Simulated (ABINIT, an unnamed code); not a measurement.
**CO2 (Cmce): one start, several treatments of the self-energy**

How much does the gap of CO2 (Cmce) depend on the approximation to the self-energy?

Program: ABINIT 10.8.3. Level of theory: PBEsol and many-body steps on it, plane waves. Results are calculated unless marked as measured.

## Step 1: The structure

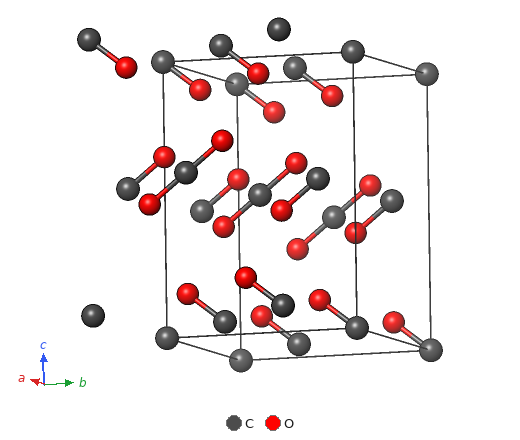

Start, viewed slightly off an axis; carbon dark grey, oxygen red. 2×1×1 cells are drawn. This picture shows the conventional cell, with its axes. Bonds to atoms that aren't drawn are left out. Some periodic images of atoms are drawn too.

The cell and positions are those that the Materials Project relaxed with its own functionals (PBE, PBE+U or r2SCAN), kept fixed.

## Step 2: Empty states on the mesh, 4×4×2 mesh, 435 bands

This step: ABINIT 10.8.3; DFT, PBEsol, plane waves, norm-conserving pseudopotentials.

The sums over transitions need many empty states on a uniform mesh; this step solves for them.

run.abi

```
acell 3*1.0 Angstrom
rprim 
  2.635911230000 -2.387378120000 0.000000000000
  2.635911230000 2.387378120000 0.000000000000
  0.000000000000 0.000000000000 6.587174910000
ntypat 2
znucl 6 8
natom 6
typat 1 1 2 2 2 2
xred 
  0.000000000000 0.000000000000 0.000000000000
  0.500000000000 0.500000000000 0.500000000000
  0.806508570000 0.193491430000 0.891843390000
  0.193491430000 0.806508570000 0.108156610000
  0.693491430000 0.306508570000 0.391843390000
  0.306508570000 0.693491430000 0.608156610000
pp_dirpath "pseudos"
pseudos "C.upf, O.upf"
ecut 37
ngkpt 4 4 2
nshiftk 1
shiftk 0 0 0
kptopt 1
chksymbreak 0
iscf -2
irdden 1
istwfk *1
nband 435
nbdbuf 38
tolwfr 1e-09
nstep 60
prtvol 0
indata_prefix "in"
outdata_prefix "out"
tmpdata_prefix "tmp"
```

Command:

```console
OMP_NUM_THREADS=1 mpirun -n 8 abinit run.abi > log
```

Numbers of over 12 decimals in the logs are rounded to 6 here.

What it wrote:

```text
.Version 10.8.3 of ABINIT. v10.8.2 released Aug 2026.

 Symmetries : space group Cm c a (# 64); Bravais oC (1-face-center ortho.)
[... echo of the input left out ...]
== DATASET  1 ==================================================================
-   mpi_nproc: 8, omp_nthreads: 1 (-1 if OMP is not activated)

--- !DatasetInfo
iteration_state: {dtset: 1, }
dimensions: {natom: 6, nkpt: 14, mband: 435, nsppol: 1, nspinor: 1, nspden: 1, mpw: 6054, }
cutoff_energies: {ecut:  37.0, pawecutdg:  -1.0, }
[...]
5.92675    5.93742    5.94822    5.95415    5.98818    6.00017    6.00217    6.01144
   6.01758    6.02462    6.02715    6.05786    6.05819    6.07650    6.08560    6.08904
   6.11091    6.11327    6.12382
 prteigrs : prtvol=0 or 1, do not print more k-points.

== END DATASET(S) ==============================================================
================================================================================

 -outvars: echo values of variables after computation  --------
            nband         435
             nkpt          14
          spgroup          64
 [... the other variables as echoed above ...]

 Calculation completed.
```

It took 15 min on 8 MPI ranks of Arm Neoverse N1, shared host; peak memory 1.2 GiB; 2.1 h of CPU time.

Numbers from this step:

```
gap                                                           : 6.582 eV
k of the valence top                                          : 0.5, 0.5, 0
k of the conduction bottom                                    : 0, 0, 0
least direct gap                                              : 7.142 eV
k points computed                                             : 14
lowest point of the top converged band, above the valence top : 156.4053 eV
```

On this mesh the gap is 6.582 eV.

The density comes from a self-consistent run that is not shown.

## Step 3: Screening, 4×4×2 mesh, 171 bands, screening to 141.5 eV

The RPA dielectric matrix is built and inverted for each q.

This step: RPA screening on PBEsol, plane waves, norm-conserving pseudopotentials.

Changes to run.abi since step 2:

```diff
@@ -24,10 +24,11 @@
 chksymbreak 0
-iscf -2
-irdden 1
 istwfk *1
-nband 435
-nbdbuf 38
-tolwfr 1e-09
-nstep 60
-prtvol 0
+occopt 1
+irdwfk 1
+optdriver 3
+nband 171
+ecuteps 5.2
+inclvkb 2
+awtr 1
+symchi 1
 indata_prefix "in"
```

What it wrote:

```text
.Version 10.8.3 of ABINIT. v10.8.2 released Aug 2026.

 Symmetries : space group Cm c a (# 64); Bravais oC (1-face-center ortho.)
[... echo of the input left out ...]
== DATASET  1 ==================================================================
-   mpi_nproc: 8, omp_nthreads: 1 (-1 if OMP is not activated)

--- !DatasetInfo
iteration_state: {dtset: 1, }
dimensions: {natom: 6, nkpt: 14, mband: 171, nsppol: 1, nspinor: 1, nspden: 1, mpw: 6054, }
cutoff_energies: {ecut:  37.0, pawecutdg:  -1.0, }
electrons: {nelect:   3.20000000E+01, charge:   0.00000000E+00, occopt:   1.00000000E+00, tsmear:   1.00000000E-02, }

 SCREENING: Calculation of the susceptibility and dielectric matrices

 Based on a program developped by R.W. Godby, V. Olevano, G. Onida, and L. Reining.
 Incorporated in ABINIT by V. Olevano, G.-M. Rignanese, and M. Torrent.
.Using double precision arithmetic ; gwpc =  8

[... cell and pseudopotentials left out ...]
--------------------------------------------------------------------------------

 ==== K-mesh for the wavefunctions ====
 Number of points in the irreducible wedge :    14
[... list of points left out ...]
 Together with  8 symmetry operations and time-reversal symmetry
 yields    32 points in the full Brillouin Zone.

 ==== Q-mesh for the screening function ====
 Number of points in the irreducible wedge :    14
[... list of points left out ...]
 Together with  8 symmetry operations and time-reversal symmetry
 yields    32 points in the full Brillouin Zone.

 setmesh: FFT mesh size selected  =    30x   30x   50
          total number of points  =        45000

 vcoul_init : cutoff-mode = AUXILIARY_FUNCTION
 q-points for optical limit:   1
     1)      0.000010    0.000020    0.000030

- screening: taking advantage of time-reversal symmetry
- Maximum band index for partially occupied states nbvw = 16
- Remaining bands to be divided among processors   nbcw = 155
- Number of bands treated by each node ~19

 Number of electrons calculated from density =   32.0000; Expected =   32.0000
 average of density, n =  0.057197
 r_s =    1.6101
 omega_plasma =   23.0697 [eV]

 calculating chi0 at frequencies [eV] :
  1    0.000000E+00    0.000000E+00
  2    0.000000E+00    2.306969E+01

--------------------------------------------------------------------------------
  q-point number  1        q = ( 0.000000, 0.000000, 0.000000) [r.l.u.]
--------------------------------------------------------------------------------
[... chi0 elements left out ...]
 For q-point:  0.000010 0.000020 0.000030
  dielectric constant =   1.8372
  dielectric constant without local fields =   2.2329

  Average fulfillment of the sum rule on Im[epsilon] for q-point    1 :     72.44  [%]
[... wings left out ...]
  q-point number  2        q = ( 0.250000, 0.000000, 0.000000) [r.l.u.]
--------------------------------------------------------------------------------
[... chi0 elements left out ...]
  Average fulfillment of the sum rule on Im[epsilon] for q-point    2 :     78.41  [%]

 [... 12 further q-points ...]
```

It took 4.5 min on 8 MPI ranks; peak memory 4 GiB.

Numbers from this step:

- ε∞ with local fields, on this mesh, along the program's q direction: 1.837
- the same without local fields: 2.233
- plasma frequency: 23.07 eV
- plane waves in the screening matrix: 321

Local fields lower ε∞ by 18 %. On a Γ-centred mesh this coarse the value itself is usually too large, while a short band sum pulls it down.

## Step 4: G0W0, Godby-Needs plasmon pole

The self-energy is evaluated for the states that the input lists, and the levels follow from it, in one-shot runs by the linearised quasiparticle equation.

This step: G0W0 on PBEsol, plane waves, norm-conserving pseudopotentials.

Changes to run.abi since step 3:

```diff
@@ -27,8 +27,17 @@
 irdwfk 1
-optdriver 3
+optdriver 4
 nband 171
+gwcalctyp 0
+ecutsigx 37
+symsigma 1
+nkptgw 2
+kptgw 
+  0.5000000000 0.5000000000 0.0000000000
+  0.0000000000 0.0000000000 0.0000000000
+bdgw 
+  15 18
+  15 18
 ecuteps 5.2
-inclvkb 2
-awtr 1
-symchi 1
+irdscr 1
+ppmodel 1
 indata_prefix "in"
```

What it wrote:

```text
.Version 10.8.3 of ABINIT. v10.8.2 released Aug 2026.

 Symmetries : space group Cm c a (# 64); Bravais oC (1-face-center ortho.)
[... echo of the input left out ...]
== DATASET  1 ==================================================================
-   mpi_nproc: 8, omp_nthreads: 1 (-1 if OMP is not activated)

--- !DatasetInfo
iteration_state: {dtset: 1, }
dimensions: {natom: 6, nkpt: 14, mband: 171, nsppol: 1, nspinor: 1, nspden: 1, mpw: 6054, }
cutoff_energies: {ecut:  37.0, pawecutdg:  -1.0, }
electrons: {nelect:   3.20000000E+01, charge:   0.00000000E+00, occopt:   1.00000000E+00, tsmear:   1.00000000E-02, }

 SIGMA: Calculation of the GW corrections

 Based on a program developped by R.W. Godby, V. Olevano, G. Onida, and L. Reining.
 Incorporated in ABINIT by V. Olevano, G.-M. Rignanese, and M. Torrent.
.Using double precision arithmetic ; gwpc =  8

[... cell and pseudopotentials left out ...]
--------------------------------------------------------------------------------

 ==== K-mesh for the wavefunctions ====
 Number of points in the irreducible wedge :    14
[... list of points left out ...]
 Together with  8 symmetry operations and time-reversal symmetry
 yields    32 points in the full Brillouin Zone.

 ==== Q-mesh for screening function ====
 Number of points in the irreducible wedge :    14
[... list of points left out ...]
 Together with  8 symmetry operations and time-reversal symmetry
 yields    32 points in the full Brillouin Zone.

 vcoul_init : cutoff-mode = AUXILIARY_FUNCTION
 q-points for optical limit:   1
     1)      0.000010    0.000020    0.000030
 setmesh: FFT mesh size selected  =    40x   40x   72
          total number of points  =       115200

 Number of electrons calculated from density =   32.0000; Expected =   32.0000
 average of density, n =  0.057197
 r_s =    1.6101
 omega_plasma =   23.0697 [eV]

 === KS Band Gaps ===
  >>>> For spin  1
   Minimum direct gap =   7.1427 [eV], located at k-point      :   0.0000  0.0000  0.0000
   Fundamental gap    =   6.5818 [eV], Top of valence bands at :   0.5000  0.5000  0.0000
                                       Bottom of conduction at :   0.0000  0.0000  0.0000
 SIGMA fundamental parameters:
 PLASMON POLE MODEL  1
 number of plane-waves for SigmaX                 6011
 number of plane-waves for SigmaC and W            321
 number of plane-waves for wavefunctions          6011
 number of bands                                   171
 number of independent spin polarizations            1
 number of spinorial components                      1
 number of k-points in IBZ                          14
 number of q-points in IBZ                          14
 number of symmetry operations                       8
 number of k-points in BZ                           32
 number of q-points in BZ                           32
 number of frequencies for dSigma/dE                 9
 frequency step for dSigma/dE [eV]                0.25
 number of omega for Sigma on real axis              0
 max omega for Sigma on real axis  [eV]           0.00
 zcut for avoiding poles [eV]                     0.10

 EPSILON^-1 parameters (SCR file):
 dimension of the eps^-1 matrix on file            321
 dimension of the eps^-1 matrix used               321
 number of plane-waves for wavefunctions          6011
 number of bands                                   171
 number of q-points in IBZ                          14
 number of frequencies                               2
 number of real frequencies                          1
 number of imag frequencies                          1

 matrix elements of self-energy operator (all in [eV])

 Perturbative Calculation

--- !SelfEnergy_ee
iteration_state: {dtset: 1, }
kpoint     : [   0.500,    0.500,    0.000, ]
spin       : 1
KS_gap     :    7.767
QP_gap     :   12.888
Delta_QP_KS:    5.121
data: !SigmaeeData |
     Band     E0 <VxcDFT>   SigX SigC(E0)      Z dSigC/dE  Sig(E)    E-E0       E
       15  -3.447 -19.503 -24.934   2.918   0.827  -0.209 -21.581  -2.078  -5.525
       16  -3.115 -19.999 -25.296   2.897   0.826  -0.211 -21.982  -1.983  -5.098
       17   4.651 -15.944  -9.906  -2.349   0.851  -0.176 -12.806   3.138   7.790
       18   5.718 -16.902  -9.948  -2.818   0.843  -0.186 -13.414   3.488   9.206

--- !SelfEnergy_ee
iteration_state: {dtset: 1, }
kpoint     : [   0.000,    0.000,    0.000, ]
spin       : 1
KS_gap     :    7.143
QP_gap     :   10.911
Delta_QP_KS:    3.768
data: !SigmaeeData |
     Band     E0 <VxcDFT>   SigX SigC(E0)      Z dSigC/dE  Sig(E)    E-E0       E
       15  -3.729 -19.235 -24.726   2.918   0.827  -0.209 -21.364  -2.129  -5.858
       16  -3.676 -19.202 -24.719   2.933   0.827  -0.209 -21.339  -2.138  -5.814
       17   3.466 -10.424  -5.714  -2.865   0.884  -0.131  -8.793   1.631   5.097
       18   3.992 -15.084  -9.362  -2.243   0.856  -0.169 -12.107   2.976   6.969

== END DATASET(S) ==============================================================
================================================================================

 -outvars: echo values of variables after computation  --------
           etotal      0.0000000000E+00
            nband         171
             nkpt          14
          spgroup          64
 [... the other variables as echoed above ...]

 Calculation completed.
```

It took 29 s on 8 MPI ranks; peak memory 3.2 GiB.

This step gave:

```yaml
g0w0_gap_on_the_points_computed: 10.20 eV
starting_gap_on_the_mesh: 6.582 eV
k_of_the_valence_top: 0.5, 0.5, 0
k_of_the_conduction_bottom: 0, 0, 0
z_at_the_valence_top: 0.826
z_at_the_conduction_bottom: 0.884
least_direct_g0w0_gap_on_the_computed_points: 10.91 eV
```

The gap on the mesh goes from 6.58 eV to 10.20 eV, a correction of +3.61 eV.

## Step 5: G0W0, von der Linden-Horsch plasmon pole

Changes to run.abi since step 4:

```diff
@@ -41,3 +41,3 @@
 irdscr 1
-ppmodel 1
+ppmodel 3
 indata_prefix "in"
```

What it wrote:

```text
.Version 10.8.3 of ABINIT. v10.8.2 released Aug 2026.

 Symmetries : space group Cm c a (# 64); Bravais oC (1-face-center ortho.)
[... echo of the input left out ...]
== DATASET  1 ==================================================================
-   mpi_nproc: 8, omp_nthreads: 1 (-1 if OMP is not activated)

--- !DatasetInfo
iteration_state: {dtset: 1, }
dimensions: {natom: 6, nkpt: 14, mband: 171, nsppol: 1, nspinor: 1, nspden: 1, mpw: 6054, }
cutoff_energies: {ecut:  37.0, pawecutdg:  -1.0, }
electrons: {nelect:   3.20000000E+01, charge:   0.00000000E+00, occopt:   1.00000000E+00, tsmear:   1.00000000E-02, }

 SIGMA: Calculation of the GW corrections

 Based on a program developped by R.W. Godby, V. Olevano, G. Onida, and L. Reining.
 Incorporated in ABINIT by V. Olevano, G.-M. Rignanese, and M. Torrent.
.Using double precision arithmetic ; gwpc =  8

[... cell and pseudopotentials left out ...]
--------------------------------------------------------------------------------

 ==== K-mesh for the wavefunctions ====
 Number of points in the irreducible wedge :    14
[... list of points left out ...]
 Together with  8 symmetry operations and time-reversal symmetry
 yields    32 points in the full Brillouin Zone.

 ==== Q-mesh for screening function ====
 Number of points in the irreducible wedge :    14
[... list of points left out ...]
 Together with  8 symmetry operations and time-reversal symmetry
 yields    32 points in the full Brillouin Zone.

 vcoul_init : cutoff-mode = AUXILIARY_FUNCTION
 q-points for optical limit:   1
     1)      0.000010    0.000020    0.000030
 setmesh: FFT mesh size selected  =    40x   40x   72
          total number of points  =       115200

 Number of electrons calculated from density =   32.0000; Expected =   32.0000
[...]
number of omega for Sigma on real axis              0
 max omega for Sigma on real axis  [eV]           0.00
 zcut for avoiding poles [eV]                     0.10

 EPSILON^-1 parameters (SCR file):
 dimension of the eps^-1 matrix on file            321
 dimension of the eps^-1 matrix used               321
 number of plane-waves for wavefunctions          6011
 number of bands                                   171
 number of q-points in IBZ                          14
 number of frequencies                               2
 number of real frequencies                          1
 number of imag frequencies                          1

 matrix elements of self-energy operator (all in [eV])

 Perturbative Calculation

--- !SelfEnergy_ee
iteration_state: {dtset: 1, }
kpoint     : [   0.500,    0.500,    0.000, ]
spin       : 1
KS_gap     :    7.767
QP_gap     :   13.357
Delta_QP_KS:    5.590
data: !SigmaeeData |
     Band     E0 <VxcDFT>   SigX SigC(E0)      Z dSigC/dE  Sig(E)    E-E0       E
       15  -3.447 -19.503 -24.934   2.642   0.890  -0.123 -21.985  -2.482  -5.929
       16  -3.115 -19.999 -25.296   2.627   0.888  -0.126 -22.371  -2.372  -5.487
       17   4.651 -15.944  -9.906  -2.490   0.907  -0.103 -12.726   3.218   7.869
[...]
--- !SelfEnergy_ee
iteration_state: {dtset: 1, }
kpoint     : [   0.000,    0.000,    0.000, ]
spin       : 1
KS_gap     :    7.143
QP_gap     :   11.180
Delta_QP_KS:    4.037
data: !SigmaeeData |
     Band     E0 <VxcDFT>   SigX SigC(E0)      Z dSigC/dE  Sig(E)    E-E0       E
[...]
17   3.466 -10.424  -5.714  -3.122   0.932  -0.073  -8.945   1.479   4.945
       18   3.992 -15.084  -9.362  -2.422   0.910  -0.099 -12.080   3.003   6.996

== END DATASET(S) ==============================================================
================================================================================

 -outvars: echo values of variables after computation  --------
           etotal      0.0000000000E+00
            nband         171
             nkpt          14
          spgroup          64
 [... the other variables as echoed above ...]

 Calculation completed.
```

The job ended after 35 s (8 MPI ranks; peak memory 2.9 GiB).

Numbers from this step:

```yaml
g0w0_gap_on_the_points_computed: 10.43 eV
starting_gap_on_the_mesh: 6.582 eV
k_of_the_valence_top: 0.5, 0.5, 0
k_of_the_conduction_bottom: 0, 0, 0
z_at_the_valence_top: 0.888
z_at_the_conduction_bottom: 0.932
least_direct_g0w0_gap_on_the_computed_points: 11.18 eV
```

Against G0W0 in ABINIT (4×4×2 mesh, 171 bands, screening to 141.5 eV, Godby-Needs plasmon pole), the gap moves by +0.237 eV.

## Step 6: G0W0, Hybertsen-Louie plasmon pole

Changes to run.abi since step 5:

```diff
@@ -41,3 +41,3 @@
 irdscr 1
-ppmodel 3
+ppmodel 2
 indata_prefix "in"
```

What it wrote:

```text
.Version 10.8.3 of ABINIT. v10.8.2 released Aug 2026.

 Symmetries : space group Cm c a (# 64); Bravais oC (1-face-center ortho.)
[... echo of the input left out ...]
== DATASET  1 ==================================================================
-   mpi_nproc: 8, omp_nthreads: 1 (-1 if OMP is not activated)

--- !DatasetInfo
iteration_state: {dtset: 1, }
dimensions: {natom: 6, nkpt: 14, mband: 171, nsppol: 1, nspinor: 1, nspden: 1, mpw: 6054, }
cutoff_energies: {ecut:  37.0, pawecutdg:  -1.0, }
[...]
Band     E0 <VxcDFT>   SigX SigC(E0)      Z dSigC/dE  Sig(E)    E-E0       E
[...]
17   3.466 -10.424  -5.714  -3.098   0.911  -0.098  -8.956   1.468   4.934
       18   3.992 -15.084  -9.362  -2.645   0.892  -0.121 -12.340   2.743   6.735

== END DATASET(S) ==============================================================
================================================================================

 -outvars: echo values of variables after computation  --------
           etotal      0.0000000000E+00
            nband         171
             nkpt          14
          spgroup          64
 [... the other variables as echoed above ...]

 Calculation completed.
```

Run time: 30 s. Hardware: 8 MPI ranks; peak memory 3.1 GiB.

Numbers from this step:

| Item | Value |
| --- | --- |
| G0W0 gap on the points computed | 10.43 eV |
| starting gap on the mesh | 6.582 eV |
| k of the valence top | 0.5, 0.5, 0 |
| k of the conduction bottom | 0, 0, 0 |
| least direct G0W0 gap on the computed points | 11.14 eV |

Against G0W0 in ABINIT (4×4×2 mesh, 171 bands, screening to 141.5 eV, Godby-Needs plasmon pole), the gap moves by +0.239 eV.

(Continued in part 2 of 2.)

[Paths, hosts, dates, memory and timing lines, banners, echoed tables and standing remarks are left out of the program output.]

[Logs are printed without paths, hosts, clocks, repeated set-up lines and the standing remarks that a program may print on its own settings, such as how far it seeks lower states.]

[Runs of the session that timed out or met a known fault of the program may be left out.]

[Hosts, paths, dates, database ids (printed as entryN), source tags and the programs' standing remarks are cut or masked in the printed files.]

[G0W0 gaps are taken among the corrected bands and points alone; a level outside them can change the order at an edge.]

[Where the unnamed code stands beside ABINIT at settings called matched, ABINIT's density can come from a denser mesh and the files from another edition; pairs whose starting gaps differed by over 0.03 eV were left out, so agreement reads better than it is.]
